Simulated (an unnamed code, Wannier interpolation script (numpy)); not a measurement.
**MgTe: Hall response under strain**

How sensitive is the Hall response of MgTe to the lattice?

Main program and level: unnamed code; PBEsol, plane waves, spinors with spin–orbit coupling; Wannier interpolation.

### Step 1. Set-up

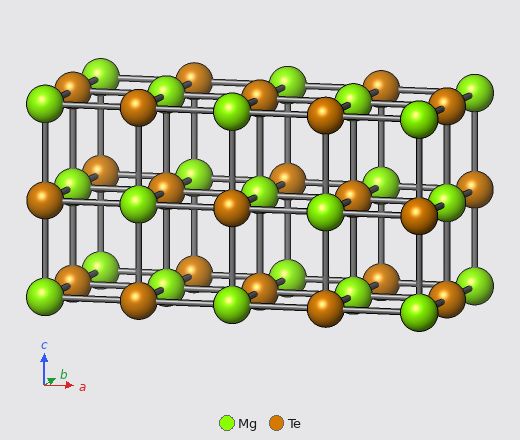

The starting structure, seen slightly off an axis (magnesium green, tellurium orange). 2×1×1 cells are drawn. This picture shows the conventional cell, with its axes. Some periodic images of atoms are drawn too.

The cell is taken from the Materials Project. The cell comes from a database of computed structures and need not be a phase that has been made.

### Step 2. SCF on spinors, the unnamed code

Without spin–orbit coupling the spin Hall conductivity of a non-magnetic crystal vanishes, so the run uses two-component states. It also sets the energy scale for the windows of the Wannier step. A path through the zone is solved too, as a test for the model.

input.yaml reads:

```yaml
crystal:
  lattice:
    - [0.0, 2.97239522, 2.97239522]
    - [2.97239522, 0.0, 2.97239522]
    - [2.97239522, 2.97239522, 0.0]
  atoms:
    - { symbol: Mg, position: [0.0, 0.0, 0.0] }
    - { symbol: Te, position: [0.5, 0.5, 0.5] }
kpoints:
  mp_grid: { grid: [6, 6, 6] }
  band_path:
    path:
      - [0.0, 0.0, 0.0]
      - [0.5, 0.0, 0.5]
      - [0.625, 0.25, 0.625]
      - [0.375, 0.375, 0.75]
      - [0.0, 0.0, 0.0]
      - [0.5, 0.5, 0.5]
    npoints: 15
scf:
  occupations: { method: fermi_dirac, width: 0.05 }
  n_extra_bands: 2
  max_iter: 120
hamiltonian:
  xc: pbesol
magnetization:
  noncollinear: true
  spin_orbit: true
output:
  write_bands: true
  eigenvalues: true
checkpoint:
  write: ck
```

Command:

```bash
$ dft run input.yaml --threads 2 --pin off --max-ram 5120MiB --backend cpu --events-out ev --progress --plain --runs-dir out
```

Numbers of over 12 decimals in the logs are rounded to 6 here.

Log:

```text
scf.n_extra_bands = 2 over 26 filled bands (N_el = 26.0): the run solves 28 bands
Engine: dft, aarch64-unknown-linux-gnu
Pseudopotentials: kind: paw_fr
Pseudopotential: Mg, paw_fr, valence charge 10, recommended cutoff 420 eV (normal), Mg.paw#standard-fr
Pseudopotential: Te, paw_fr, valence charge 16, recommended cutoff 420 eV (normal), Te.paw#standard-fr
Functional definition: PBEsol
[...]
E_closure    = 0.000000  (closes the sum)
  Σ components = -8817.892901   (vs F -8817.892901, Δ=0.00e0)
--- Band table (eV; the first three rows and the last of 16) ---
  k-point 0: bands = [... 22 lower, 7.8838, 7.8838, 7.8838, 7.8838, 9.7222, 9.7222]
  k-point 1: bands = [... 22 lower, 7.1885, 7.1885, 7.7234, 7.7234, 10.8718, 10.8718]
  k-point 2: bands = [... 22 lower, 6.8925, 6.8925, 7.4601, 7.4601, 10.8472, 10.8472]
  k-point 15: bands = [... 22 lower, 4.8377, 4.8377, 5.1361, 5.1361, 9.8838, 9.8838]
[key lines of the parts left out:]
SCF converged after 8 iterations
Magnetization: |M| = 0.0000 μB,  M = (+0.0000, +0.0000, +0.0000) μB
Free energy (F): -8817.892901 eV
Fermi energy:    7.952187 eV
```

Elapsed: 5.9 s, on 2 threads of Arm Neoverse V2, shared host; peak memory 0.41 GiB; 12 s of CPU time.

Numbers from this step:

- Fermi energy: 7.952 eV
- gap, the smaller of mesh and path: 0.15 eV

The run, held to time reversal, converged; its Fermi energy lies at 7.95 eV on this program's zero.

### Step 3. The Wannier set

Hall sums need up to millions of k-points, far too many to solve directly. Wannier functions carry the Hamiltonian from a coarse mesh to any point. States in the frozen window are kept exactly on the mesh, and the wide outer window gives the s and p orbitals states to project on.

Trial orbitals: Te 5s and Te 5p (8 spinor functions). The windows are counted from the Fermi energy of the run before: outer to 10.0 eV above it, frozen to -3.2 eV.

input.yaml, the sections that differ from step 2:

```yaml
kpoints:
  mp_grid: { grid: [6, 6, 6] }
checkpoint:
  read: ck
output:
  wannier:
    kmesh: [4, 4, 4]
    projections: [{ species: Te, l: s, shell: 5 }, { species: Te, l: p, shell: 5 }]
    seedname: w
    disentanglement: { window: [-4.0, 17.96], frozen_window: [-4.0, 4.79] }
# crystal, scf, hamiltonian, magnetization: as in step 2
```

Log:

```text
[...]
Crystal: 2 atoms, lattice volume = 52.523 Å³
Basis set: ecut = 420 eV, 965 PW (Γ)
Bands: 28, of which v1, the nominal top of the filled ones, is band 26 counted from 1 (25 counted from 0)
Symmetry: 48 space group operations + 48 with time reversal
[...]
k-points: 16 of 216
Projection manifold: j_resolved (fully-relativistic pseudo-atomic orbitals)
[...]
Entropy (-TS):   -0.001306 eV (-0.653 meV/atom)
Fermi energy:    7.952179 eV
[...]
--- Band table (eV; the first three rows and the last of 16) ---
  k-point 0: bands = [... 22 lower, 7.8838, 7.8838, 7.8838, 7.8838, 9.7222, 9.7222]
  k-point 1: bands = [... 22 lower, 7.1885, 7.1885, 7.7234, 7.7234, 10.8718, 10.8718]
  k-point 2: bands = [... 22 lower, 6.8925, 6.8925, 7.4601, 7.4601, 10.8472, 10.8472]
  k-point 15: bands = [... 22 lower, 4.8377, 4.8377, 5.1361, 5.1361, 9.8838, 9.8838]
[key lines of the parts left out:]
SCF converged after 2 iterations
Magnetization: |M| = 0.0000 μB,  M = (+0.0000, +0.0000, +0.0000) μB
Free energy (F): -8817.892901 eV
```

Elapsed: 11 s, on 2 threads; peak memory 0.47 GiB; 21 s of CPU time.

The run wrote the overlaps, projections and energies for the next step.

### Step 4. Interpolation on dense meshes

The spin Berry curvature peaks sharply where spin–orbit coupling splits states near the Fermi energy, so the sum is repeated on finer meshes, and a temperature smooths the occupation step.

A script picks the subspace from the projections, lowers the spread by a short descent, and takes spin and orbital operators from the orthonormalised projections. Pairs of states closer than 0.02 eV are damped in the spin and orbital sums (the key broadening serves the optics alone). Meshes are rounded to multiples of the Wannier mesh, and the results are averaged over the point group, which imposes its zeros and equalities. The tops of the windows are set anew from the energies on the Wannier mesh. 

berry.in reads:

```
seed = w
model = projections
fermi_energy = 7.95885
temperature = 300
threads = 2
meshes = 28 28 28  60 60 60  92 92 92
reduce_mesh = true
outer_window = -4.0 16.08
frozen_window = -4.0 4.80
subspace_iterations = 15
spread_steps = 150
start = atomic
broadening = 0.1
bands_file = bands.tsv
path = 0 0 0  0.5 0 0.5  0.625 0.25 0.625  0.375 0.375 0.75  0 0 0  0.5 0.5 0.5
check_window = 0.38
```

Command:

```bash
$ python berry.py berry.in
```

Log:

```text
Wannier interpolation of Berry-phase quantities

 bands 46, functions 8, k-points 64 (4 4 4), neighbours 8
 states in the outer window: 12 to 26; frozen: 2 to 6
 subspace: Omega_I = 11.7985 A^2 after 11 iterations; least singular value of the projections 8.16e-01; spread descent 9 steps; share on the trial orbitals 0.9917
 total spread 17.5417 A^2
   n      centre (A)                     spread (A^2)
   1    2.9724    2.9724    2.9724     1.4785
   2    2.9724    2.9724    2.9724     1.4785
   3    2.9724    2.9724    2.9724     2.4308
   4    2.9724    2.9724    2.9724     2.4308
   5    2.9724    2.9724    2.9724     2.4308
   6    2.9724    2.9724    2.9724     2.4308
[...]
sums are averaged over 96 operations of the point group (48 with time reversal)

 bands on the path within 0.38 eV of the Fermi level: miss against the run's own, r.m.s. 801.2 meV, largest 2383 meV (118 levels)
 model ready after 1 s

 anomalous Hall conductivity at the Fermi level (S/cm)
   mesh            T = 0: yz          zx          xy    |  T: yz          zx          xy       seconds   points summed
   28   28   28          0.0         0.0         0.0  |         0.0         0.0         0.0       1.1     21952
   60   60   60          0.0         0.0         0.0  |         0.0         0.0         0.0       0.5      7680
   92   92   92          0.0         0.0         0.0  |         0.0         0.0         0.0       1.2     23296
 mesh 28 28 28: spin Hall z:xy x:yz y:zx       6.6       6.6       6.6; orbital      17.7      17.7      17.7; Nernst   0.000   0.000   0.000
 mesh 60 60 60: spin Hall z:xy x:yz y:zx       6.8       6.8       6.8; orbital      18.0      18.0      18.0; Nernst   0.000   0.000   0.000
 mesh 92 92 92: spin Hall z:xy x:yz y:zx       6.8       6.8       6.8; orbital      18.0      18.0      18.0; Nernst   0.000   0.000   0.000
 largest part removed by the averaging on the shifted mesh 28 28 28 (noise of model and mesh): ahc 0, shc 0, ohc 0

 at the Fermi level, T = 300 K: states below 7.999, density of states 0.035 /eV a cell
[...]
plasma energies xx yy zz (eV):    0.160    0.160    0.160
[...]
spin Hall conductivity ((hbar/e) S/cm); rows current, columns field
   x         0.0        0.0        0.0
             0.0        0.0        6.8
             0.0       -6.8        0.0
   y         0.0        0.0       -6.8
             0.0        0.0        0.0
             6.8        0.0        0.0
   z         0.0        6.8        0.0
            -6.8        0.0        0.0
             0.0        0.0        0.0
 orbital (atom-centred) Hall conductivity ((hbar/e) S/cm); rows current, columns field
   x         0.0        0.0        0.0
             0.0        0.0       18.0
             0.0      -18.0        0.0
   y         0.0        0.0      -18.0
             0.0        0.0        0.0
            18.0        0.0        0.0
   z         0.0       18.0        0.0
           -18.0        0.0        0.0
             0.0        0.0        0.0
[...]
done after 3 s
```

Elapsed: 3.7 s, on 2 threads; peak memory 0.14 GiB; 6.2 s of CPU time.

The model misses the run's bands near the Fermi energy by more than 50 meV r.m.s. or 400 meV, so its sums are not taken as properties.

This step gave:

```
least singular value of the projections            : 0.8157
miss along the path near the Fermi energy, r.m.s.  : 0.8012 eV
miss along the path near the Fermi energy, largest : 2.383 eV
```

### Step 5. SCF on spinors, the unnamed code

The cell is changed (volume strain +0.030, counted from the unstrained cell), and the chain is run anew.

The cell differs from the one that the last finished run ended in (a 4.204 → 4.245 Å, b 4.204 → 4.245 Å, c 4.204 → 4.245 Å).

input.yaml, the sections that differ from step 3:

```yaml
crystal:
  lattice:
    - [0.0, 3.00182679, 3.00182679]
    - [3.00182679, 0.0, 3.00182679]
    - [3.00182679, 3.00182679, 0.0]
  atoms:
    - { symbol: Mg, position: [0.0, 0.0, 0.0] }
    - { symbol: Te, position: [0.5, 0.5, 0.5] }
kpoints:
  mp_grid: { grid: [6, 6, 6] }
  band_path:
    path:
      - [0.0, 0.0, 0.0]
      - [0.5, 0.0, 0.5]
      - [0.625, 0.25, 0.625]
      - [0.375, 0.375, 0.75]
      - [0.0, 0.0, 0.0]
      - [0.5, 0.5, 0.5]
    npoints: 15
output:
  write_bands: true
  eigenvalues: true
checkpoint:
  write: ck
# scf, hamiltonian, magnetization: as in step 3
```

Command:

```bash
$ dft run input.yaml --threads 2 --pin off --max-ram 5120MiB --backend cpu --events-out ev --progress --plain --runs-dir out
```

Log:

```text
[...]
Crystal: 2 atoms, lattice volume = 54.099 Å³
Basis set: ecut = 420 eV, 1067 PW (Γ)
Bands: 28, of which v1, the nominal top of the filled ones, is band 26 counted from 1 (25 counted from 0)
Symmetry: 48 space group operations + 48 with time reversal
[...]
k-points: 16 of 216
Projection manifold: j_resolved (fully-relativistic pseudo-atomic orbitals)
[...]
Entropy (-TS):   -0.001430 eV (-0.715 meV/atom)
Fermi energy:    7.568562 eV
[...]
--- Band table (eV; the first three rows and the last of 16) ---
  k-point 0: bands = [... 22 lower, 7.5047, 7.5047, 7.5047, 7.5047, 9.1649, 9.1649]
  k-point 1: bands = [... 22 lower, 6.8235, 6.8235, 7.3548, 7.3548, 10.3578, 10.3578]
  k-point 2: bands = [... 22 lower, 6.5436, 6.5436, 7.1070, 7.1070, 10.4297, 10.4297]
  k-point 15: bands = [... 22 lower, 4.5682, 4.5682, 4.8572, 4.8572, 9.4549, 9.4549]
[key lines of the parts left out:]
SCF converged after 8 iterations
Magnetization: |M| = 0.0000 μB,  M = (+0.0000, +0.0000, +0.0000) μB
Free energy (F): -8817.878221 eV
```

Elapsed: 6.2 s, on 2 threads; peak memory 0.41 GiB.

Numbers from this step:

```yaml
fermi_energy: 7.569 eV
gap_the_smaller_of_mesh_and_path: 0.139 eV
```

The run, held to time reversal, converged; its Fermi energy lies at 7.57 eV on this program's zero.

### Step 6. Overlaps and projections

The Wannier step is made anew for this run.

Trial orbitals: Te 5s and Te 5p (8 spinor functions). The windows are counted from the Fermi energy of the run before: outer to 10.0 eV above it, frozen to -3.1 eV.

input.yaml, the sections that differ from step 5:

```yaml
kpoints:
  mp_grid: { grid: [6, 6, 6] }
checkpoint:
  read: ck
output:
  wannier:
    kmesh: [4, 4, 4]
    projections: [{ species: Te, l: s, shell: 5 }, { species: Te, l: p, shell: 5 }]
    seedname: w
    disentanglement: { window: [-4.22, 17.57], frozen_window: [-4.22, 4.51] }
# crystal, scf, hamiltonian, magnetization: as in step 5
```

Log:

```text
[...]
Crystal: 2 atoms, lattice volume = 54.099 Å³
Basis set: ecut = 420 eV, 1067 PW (Γ)
Bands: 28, of which v1, the nominal top of the filled ones, is band 26 counted from 1 (25 counted from 0)
Symmetry: 48 space group operations + 48 with time reversal
[...]
k-points: 16 of 216
Projection manifold: j_resolved (fully-relativistic pseudo-atomic orbitals)
[...]
Entropy (-TS):   -0.001430 eV (-0.715 meV/atom)
Fermi energy:    7.568554 eV
[...]
--- Band table (eV; the first three rows and the last of 16) ---
  k-point 0: bands = [... 22 lower, 7.5047, 7.5047, 7.5047, 7.5047, 9.1649, 9.1649]
  k-point 1: bands = [... 22 lower, 6.8235, 6.8235, 7.3548, 7.3548, 10.3578, 10.3578]
  k-point 2: bands = [... 22 lower, 6.5436, 6.5436, 7.1070, 7.1070, 10.4297, 10.4297]
  k-point 15: bands = [... 22 lower, 4.5682, 4.5682, 4.8572, 4.8572, 9.4549, 9.4549]
[key lines of the parts left out:]
SCF converged after 2 iterations
Magnetization: |M| = 0.0000 μB,  M = (+0.0000, +0.0000, +0.0000) μB
Free energy (F): -8817.878221 eV
```

The job ended after 13 s (2 threads; peak memory 0.46 GiB; 25 s of CPU time).

The run wrote the overlaps, projections and energies for the next step.

### Step 7. Berry-phase sums

The script again builds its own model from the overlaps and sums it.

berry.in reads:

```
seed = w
model = projections
fermi_energy = 7.57403
temperature = 300
threads = 2
meshes = 28 28 28  60 60 60  92 92 92
reduce_mesh = true
outer_window = -4.22 15.72
frozen_window = -4.22 4.52
subspace_iterations = 15
spread_steps = 150
start = atomic
broadening = 0.2
bands_file = bands.tsv
path = 0 0 0  0.5 0 0.5  0.625 0.25 0.625  0.375 0.375 0.75  0 0 0  0.5 0.5 0.5
check_window = 0.37
```

Command:

```bash
$ python berry.py berry.in
```

Log:

```text
Wannier interpolation of Berry-phase quantities

 bands 46, functions 8, k-points 64 (4 4 4), neighbours 8
 states in the outer window: 12 to 26; frozen: 2 to 6
 subspace: Omega_I = 11.9853 A^2 after 11 iterations; least singular value of the projections 8.22e-01; spread descent 9 steps; share on the trial orbitals 0.9912
 total spread 17.7454 A^2
   n      centre (A)                     spread (A^2)
   1    3.0018    3.0018    3.0018     1.4783
   2    3.0018    3.0018    3.0018     1.4783
   3    3.0018    3.0018    3.0018     2.4648
   4    3.0018    3.0018    3.0018     2.4648
   5    3.0018    3.0018    3.0018     2.4648
   6    3.0018    3.0018    3.0018     2.4648
[...]
sums are averaged over 96 operations of the point group (48 with time reversal)

 bands on the path within 0.37 eV of the Fermi level: miss against the run's own, r.m.s. 755.2 meV, largest 2289 meV (122 levels)
 model ready after 1 s

 anomalous Hall conductivity at the Fermi level (S/cm)
   mesh            T = 0: yz          zx          xy    |  T: yz          zx          xy       seconds   points summed
   28   28   28          0.0         0.0         0.0  |         0.0         0.0         0.0       1.2     21952
   60   60   60          0.0         0.0         0.0  |         0.0         0.0         0.0       0.5      7680
   92   92   92          0.0         0.0         0.0  |         0.0         0.0         0.0       1.6     23296
 mesh 28 28 28: spin Hall z:xy x:yz y:zx       7.9       7.9       7.9; orbital      21.3      21.3      21.3; Nernst   0.000   0.000   0.000
 mesh 60 60 60: spin Hall z:xy x:yz y:zx       8.3       8.3       8.3; orbital      22.0      22.0      22.0; Nernst   0.000   0.000   0.000
 mesh 92 92 92: spin Hall z:xy x:yz y:zx       8.2       8.2       8.2; orbital      21.8      21.8      21.8; Nernst   0.000   0.000   0.000
 largest part removed by the averaging on the shifted mesh 28 28 28 (noise of model and mesh): ahc 0, shc 0, ohc 0

 at the Fermi level, T = 300 K: states below 7.999, density of states 0.044 /eV a cell
[...]
plasma energies xx yy zz (eV):    0.176    0.176    0.176
[...]
spin Hall conductivity ((hbar/e) S/cm); rows current, columns field
   x         0.0        0.0        0.0
             0.0        0.0        8.2
             0.0       -8.2        0.0
   y         0.0        0.0       -8.2
             0.0        0.0        0.0
             8.2        0.0        0.0
   z         0.0        8.2        0.0
            -8.2        0.0        0.0
             0.0        0.0        0.0
 orbital (atom-centred) Hall conductivity ((hbar/e) S/cm); rows current, columns field
   x         0.0        0.0        0.0
             0.0        0.0       21.8
             0.0      -21.8        0.0
   y         0.0        0.0      -21.8
             0.0        0.0        0.0
            21.8        0.0        0.0
   z         0.0       21.8        0.0
           -21.8        0.0        0.0
             0.0        0.0        0.0
[...]
done after 4 s
```

Run time: 4.4 s. Hardware: 2 threads; peak memory 0.14 GiB; 7.2 s of CPU time.

The model misses the run's bands near the Fermi energy by more than 50 meV r.m.s. or 400 meV, so its sums are not taken as properties.

This step gave:

| Item | Value |
| --- | --- |
| least singular value of the projections | 0.8218 |
| miss along the path near the Fermi energy, r.m.s. | 0.7552 eV |
| miss along the path near the Fermi energy, largest | 2.289 eV |

[end of part 1 of 2]

[Logs and program files are shortened in this print: banners, set-up blocks, solver, clock and traceback lines can be left out without a mark of their own.]

[Logs are printed without paths, hosts, clocks, repeated set-up lines and the standing remarks that a program may print on its own settings, such as how far it seeks lower states.]

[Hosts, paths, dates, database ids (printed as entryN), source tags and the programs' standing remarks are cut or masked in the printed files.]

[Where a cell is said to come from a database of computed structures, the database is the Materials Project.]

[Lattice constants of own cells that a recipe calls measured were typed without a cited source.]
